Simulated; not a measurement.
## Run report: Pb, geometry relaxation

System: Pb (Fm-3m, 4 atoms in the cell).
Method: DFT PBE, scalar-relativistic, plane waves, PAW, no spin polarisation.

The structure derives from a Materials Project entry. It belongs to a series of runs on one base structure; here: 0 of 4 Pb sites taken by Si, cell and atoms relaxed. Figures and captions count atoms from 1; the log counts them from 0 in places.

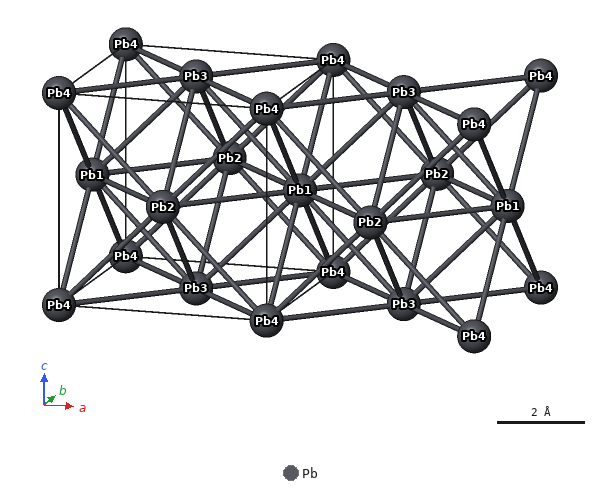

*The structure as given in the input (ball-and-stick view of the cell of the calculation, repeated 2 × 1 × 1, seen at an oblique angle; atoms are numbered from 1 in the order of the input).*

Near neighbours in the crystal (not all of them lie inside the picture): Pb has 12 Pb at 3.56 Å.

Input:
```yaml
crystal:
  lattice:
    - [5.0390888624, 0.0, 0.0]
    - [0.0, -5.0390888624, 0.0]
    - [0.0, 0.0, -5.0390888624]
  atoms:
    - { symbol: Pb, position: [0.0, 0.5, 0.5] }
    - { symbol: Pb, position: [0.5, 0.0, 0.5] }
    - { symbol: Pb, position: [0.5, 0.5, 0.0] }
    - { symbol: Pb, position: [0.0, 0.0, 0.0] }
basis:
  ecutwfc: 420
kpoints:
  mp_grid: { grid: [10, 10, 10] }
hamiltonian:
  xc: pbe
scf:
  occupations: { method: gaussian, width: 0.1 }
output:
  forces: true
  stress: true
  eigenvalues: true
relax:
  adjacent_minimum: "off"
  f_tol: 0.015
  max_steps: 60
  cell: { stress_tol: 0.15 }
```

Hardware: 1 thread of Intel Xeon (Sapphire Rapids), 192 GiB of memory available, shared host.

Launched with:
```bash
dft run input.yaml --threads 1 --pin off --max-ram 2560MiB --backend cpu --events-out ev --progress --plain --runs-dir out
```

Output:
```
Engine: dft, x86_64-unknown-linux-gnu
Pseudopotentials: kind: paw
Pseudopotential: Pb, paw, valence charge 14, recommended cutoff 420 eV (normal), Pb.paw
Functional definition: PBE
  parameter kappa = 0.804
  parameter beta = 0.06672455060314922
  exchange = pbe_x(kappa = kappa, mu = beta*pi^2/3)
  correlation = pbe_c(beta = beta)
Crystal: 4 atoms, lattice volume = 127.955 Å³
Basis set: ecut = 420 eV, 2517 PW (Γ), exchange–correlation on 72×72×72 points (8 copies of the dense FFT grid, shifted against one another)
Bands: 34, of which v1, the nominal top of the filled ones, is band 28 counted from 1 (27 counted from 0)
Symmetry: 192 space group operations
Space group: Fm-3m (ITA 225), of the structure as read, at distance tolerance 5.0e-5 Å
k-points: 56 of 1000
Non-local potential: Pb, projectors of the file, l = 0: 2, l = 1: 2, l = 2: 2, l = 3: 2
PAW form: soft (Blöchl's): semilocal exchange-correlation on the pseudo side does not see the compensation charge
PAW one-centre angular grid: Pb, 590 points (default); XC on 64 Gauss nodes
Initial density: superposition of atomic densities (neutral atoms: chi_scale 0, normalization atom), corrected by the library's trained network
Initial wavefunctions: pseudopotential atomic-orbital guess
Functional: x = pbe(κ = 0.804, μ = 0.2195149727645171), c = pbe(β = 0.06672455060314922)
SCF iter   1: F=—  HF=-47625.680844 eV  |F-HF|=—  |Δ(HF+E_count)|=         —  Δρ=4.50e-4  dr2=1.70e-4  ethr=1.77e-3  ⟨swp⟩=7.8  Hψ=9339  notcnv=0
preconditioner: auto → Kerker (q_TF=auto, 2.377 Å⁻¹)  [metal: Δε(μ)=0.008 eV  Ē_g=15.887 eV  σ=0.100 eV  W_gap=0.05  n_scr=26 (ndim 8)  ℏωp=24.6 eV  f_vac=0.000  D(μ)=1.95/eV (n_scr^D=6)]
SCF iter   2: F=—  HF=-47625.680622 eV  |F-HF|=—  |Δ(HF+E_count)|=   2.22e-4  Δρ=3.28e-4  dr2=8.34e-5  ethr=3.03e-7  ⟨swp⟩=2.7  Hψ=4283  notcnv=0  defer=3
SCF iter   3: F=—  HF=-47625.680723 eV  |F-HF|=—  |Δ(HF+E_count)|=   1.01e-4  Δρ=8.07e-5  dr2=1.03e-5  ethr=1.49e-7  ⟨swp⟩=2.0  Hψ=2294  notcnv=0  defer=3
SCF iter   4: F=—  HF=-47625.680724 eV  |F-HF|=—  |Δ(HF+E_count)|=   1.87e-6  Δρ=5.15e-5  dr2=3.16e-6  ethr=1.85e-8  ⟨swp⟩=2.0  Hψ=2255  notcnv=0  defer=3
SCF iter   5: F=—  HF=-47625.680725 eV  |F-HF|=—  |Δ(HF+E_count)|=   1.67e-7  Δρ=7.91e-6  dr2=1.14e-7  ethr=5.65e-9  ⟨swp⟩=3.0  Hψ=3612  notcnv=0  defer=3
SCF iter   6: F=-47625.680725 eV  HF=-47625.680725 eV  |F-HF|=9.57e-9  |Δ(HF+E_count)|=   5.44e-8  Δρ=2.88e-6  dr2=8.95e-9  ethr=1.79e-10  ⟨swp⟩=7.4  Hψ=8020  notcnv=0
SCF 1 converged in 6 iterations: F = -47625.680725 eV  dr2 = 8.95e-9
  greatest PAW one-centre occupation: 0.978 electrons in one spin orbital (limit 2), on the Pb atom at site 3 (counted from 0), in its partial waves of l = 2
relax step   1: F+E_penalty+E_count = -47625.68072468 eV  Δ(F+E_penalty+E_count) = +0.000e0 eV  max|allowed force component| = 1.828e-29 eV/Å  Δτ_max = 0.0000 Å  P = -0.100 GPa  Ω = 127.955 Å³  (6 SCF iters, dr2 threshold 1.00e-7 eV, accepted)
Initial density: handed on by an earlier stage of this run
Initial wavefunctions: pseudopotential atomic-orbital guess (no wavefunctions were taken with the density)
iter 1 solved again at ethr=2.38e-8 eV; its pass at ethr=3.10e-3 eV (dr2=1.33e-5 eV) is discarded
SCF iter   1: F=—  HF=-47625.680718 eV  |F-HF|=—  |Δ(HF+E_count)|=         —  Δρ=2.91e-6  dr2=8.83e-9  ethr=2.38e-8  ⟨swp⟩=3.7  Hψ=15126  notcnv=0
preconditioner: auto → Kerker (q_TF=auto, 2.377 Å⁻¹)  [metal: Δε(μ)=0.008 eV  Ē_g=15.885 eV  σ=0.100 eV  W_gap=0.05  n_scr=26 (ndim 8)  ℏωp=24.6 eV  f_vac=0.000  D(μ)=1.95/eV (n_scr^D=6)]
SCF iter   2: F=—  HF=-47625.680725 eV  |F-HF|=—  |Δ(HF+E_count)|=   6.80e-6  Δρ=1.85e-6  dr2=4.34e-9  ethr=1.58e-11  ⟨swp⟩=2.8  Hψ=3671  notcnv=0
SCF iter   3: F=—  HF=-47625.680725 eV  |F-HF|=—  |Δ(HF+E_count)|=   4.99e-9  Δρ=5.12e-7  dr2=4.53e-10  ethr=7.75e-12  ⟨swp⟩=2.0  Hψ=2352  notcnv=0
SCF iter   4: F=-47625.680725 eV  HF=-47625.680725 eV  |F-HF|=7.28e-12  |Δ(HF+E_count)|=  3.64e-10  Δρ=1.09e-7  dr2=1.97e-11  ethr=1.00e-12  ⟨swp⟩=6.1  Hψ=7107  notcnv=0
SCF 2 converged in 4 iterations: F = -47625.680725 eV  dr2 = 1.97e-11
relax step   2: F+E_penalty+E_count = -47625.68072468 eV  Δ(F+E_penalty+E_count) = -1.302e-9 eV  max|allowed force component| = 1.132e-29 eV/Å  Δτ_max = 0.0000 Å  P = -0.100 GPa  Ω = 127.955 Å³  stress off target by 1.00e-1 GPa  SCF on the basis re-selected at this cell (its energy is not comparable with the rows above)  (4 SCF iters)
```

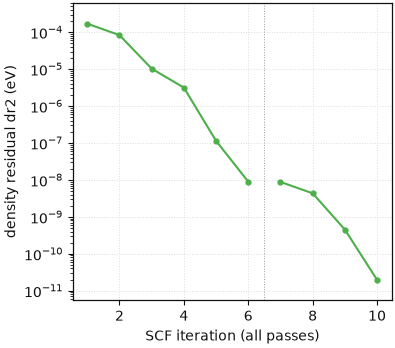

*Convergence of the self-consistent field: density residual dr2 against the SCF iteration. The dotted lines part the SCF passes of the relaxation: geometry steps, rejected trials and re-solves on a re-selected basis.*

The passes take 6 and 4 iterations.

```
basis re-selected at this cell: Δ(F+E_penalty+E_count) = -1.302e-9 eV, ΔP = -0.000 GPa vs the last step (what re-selecting the basis moved, of the pressure what is left beyond the Pulay correction that the steps carried, after the strain that the cell walked since its last selection, with what the two solves' SCF thresholds leave and, on support functions, any second-order correction that the steps lacked; it is no measure of the basis error at this ecutwfc). This SCF's stress stands 1.00e-1 GPa from its target on what of the cell is left free (relax.cell.stress_tol is 1.50e-1 GPa) and its largest allowed force component is 1.13e-29 eV/Å (relax.f_tol is 1.50e-2 eV/Å): within both
SCF converged after 4 iterations
Free energy (F): -47625.680725 eV
Harris-Foulkes:  -47625.680725 eV  (|F-HF|=7.28e-12)
Internal energy: -47625.670958 eV  (E = F + TS)
E sigma→0 (E₀):  -47625.675841 eV
Entropy (-TS):   -0.009767 eV (-2.442 meV/atom)
Fermi energy:    10.271161 eV
--- Per-component energies (eV) ---
  E_band       = -188.069392
  E_kinetic    = 1153.255289
  E_local      = -4201.900602  (includes V_loc(G=0)·N_el)
  E_nonlocal   = 1398.107528
  E_hartree    = 1664.699336
  E_xc         = -882.148536
  E_vxc        = -528.645976  (∫ρ·V_xc dr)
  E_paw        = -41621.836595  (= ΣΔE_a)
  E_vpaw       = -1338.284377  (= ΣTr[D̂ρ^β])
  E_aug_tail   = 0.000189  (compensation charges beyond the density's cutoff)
  E_ewald      = -5135.847566
  E_smearing   = -0.009767  (= −TS)
  E_closure    = -0.000000  (closes the sum)
  Σ components = -47625.680725   (vs F -47625.680725, Δ=0.00e0)
--- Forces (eV/Å), atoms counted from 1 ---
  atom   1  Pb    -0.00000000     0.00000000    -0.00000000
  atom   2  Pb    -0.00000000     0.00000000     0.00000000
  atom   3  Pb    -0.00000000     0.00000000     0.00000000
  atom   4  Pb    -0.00000000     0.00000000    -0.00000000
  max |Σ_I F_I| component: 4.29e-29 eV/Å
--- Stress (GPa, compression-positive) ---
       -0.100341       0.000000       0.000000
        0.000000      -0.100341       0.000000
        0.000000       0.000000      -0.100341
  P = ⅓ Tr σ = -0.1003 GPa (-1.003 kbar)
--- Band table (eV; the first three rows and the last of 56) ---
  k-point 0: bands = ["-6.9918", "-6.9918", "-6.9918", "-6.9137", "-6.9137", "-6.9137", "-6.8551", "-6.8551", "-6.8551", "-6.7371", "-6.7371", "-6.6314", "-6.6314", "-6.6314", "-6.5918", "-6.5918", "-6.5918", "-6.5918", "-6.5918", "-6.5918", "-1.2048", "3.4108", "3.4108", "3.4108", "7.1260", "7.1260", "7.1260", "12.1808", "12.1808", "12.1808", "12.1808", "12.1808", "12.1808", "15.4187"]
  k-point 1: bands = ["-6.9885", "-6.9829", "-6.9829", "-6.9087", "-6.9083", "-6.9083", "-6.8585", "-6.8491", "-6.8491", "-6.7405", "-6.7345", "-6.6360", "-6.6360", "-6.6340", "-6.6026", "-6.6026", "-6.5987", "-6.5987", "-6.5918", "-6.5918", "-1.1442", "3.1021", "3.4195", "3.4195", "7.2020", "7.2020", "7.5232", "11.8922", "11.8922", "11.9202", "11.9202", "12.2567", "12.2567", "15.5002"]
  k-point 2: bands = ["-6.9788", "-6.9567", "-6.9567", "-6.8943", "-6.8931", "-6.8931", "-6.8683", "-6.8313", "-6.8313", "-6.7508", "-6.7271", "-6.6492", "-6.6492", "-6.6416", "-6.6334", "-6.6334", "-6.6183", "-6.6183", "-6.5918", "-6.5918", "-0.9622", "2.4228", "3.4427", "3.4427", "7.4279", "7.4279", "8.4628", "11.2205", "11.2205", "11.4038", "11.4038", "12.4824", "12.4824", "15.7506"]
  k-point 55: bands = ["-6.8730", "-6.8730", "-6.8730", "-6.8730", "-6.8457", "-6.8457", "-6.8457", "-6.8457", "-6.8457", "-6.8457", "-6.8457", "-6.8457", "-6.6214", "-6.6214", "-6.6214", "-6.6214", "-6.6214", "-6.6214", "-6.6214", "-6.6214", "2.1219", "2.1219", "2.1219", "2.1219", "6.2432", "6.2432", "6.2432", "6.2432", "15.4802", "15.4802", "15.4802", "15.4802", "15.4802", "15.4802"]
--- Relaxed structure (1 steps of the walk, 1 accepted, 1 SCFs on fresh bases) ---
  F+E_penalty+E_count = -47625.68072468 eV   max|allowed force component| = 1.132e-29 eV/Å   (the final SCF, on the basis selected at the relaxed cell)
  cell:  # Å, volume = 127.9546 Å³
    - [5.0390888624, 0.0, 0.0]
    - [0.0, -5.0390888624, 0.0]
    - [0.0, 0.0, -5.0390888624]
  atoms:
    - { symbol: Pb, position: [0.0, 0.5, 0.5] }
    - { symbol: Pb, position: [0.5, 0.0, 0.5] }
    - { symbol: Pb, position: [0.5, 0.5, 0.0] }
    - { symbol: Pb, position: [0.0, 0.0, 0.0] }
```

Trajectory as extended XYZ (Å, eV, eV/Å), 2 frames, from step=1 to step=2:
```
4
Lattice="5.0391 0.0000 0.0000 0.0000 -5.0391 0.0000 0.0000 0.0000 -5.0391" Properties=species:S:1:pos:R:3:forces:R:3 step=1 energy=-47625.68072 pressure_GPa=-0.10
Pb    0.0000   -2.5195   -2.5195    0.0000   0.0000   0.0000
Pb    2.5195    0.0000   -2.5195    0.0000   0.0000   0.0000
Pb    2.5195   -2.5195    0.0000    0.0000   0.0000   0.0000
Pb    0.0000    0.0000    0.0000    0.0000   0.0000   0.0000
4
Lattice="5.0391 0.0000 0.0000 0.0000 -5.0391 0.0000 0.0000 0.0000 -5.0391" Properties=species:S:1:pos:R:3:forces:R:3 step=2 energy=-47625.68072 pressure_GPa=-0.10
Pb    0.0000   -2.5195   -2.5195    0.0000   0.0000   0.0000
Pb    2.5195    0.0000   -2.5195    0.0000   0.0000   0.0000
Pb    2.5195   -2.5195    0.0000    0.0000   0.0000   0.0000
Pb    0.0000    0.0000    0.0000    0.0000   0.0000   0.0000
```

Key numbers:

| quantity | value |
| --- | --- |
| outcome | converged |
| space group (tolerance 0.01 Å) | Fm-3m (225) |
| electrons treated | 56 |
| free energy | −47625.6807 eV |
| Fermi energy | 10.271 eV |
| gap on the k-point mesh | none (metallic) |
| pressure | −0.10 GPa |
| final volume | 127.95 Å³ |
| largest force (length of the vector) at the end | under 0.001 eV/Å |
| final cell | a = 5.039 Å, b = 5.039 Å, c = 5.039 Å, α = 90.00°, β = 90.00°, γ = 90.00° |
| wall time | 25 s |
| peak memory | 0.53 GiB |

Notes:

Spin–orbit coupling is left out, which matters for Pb.
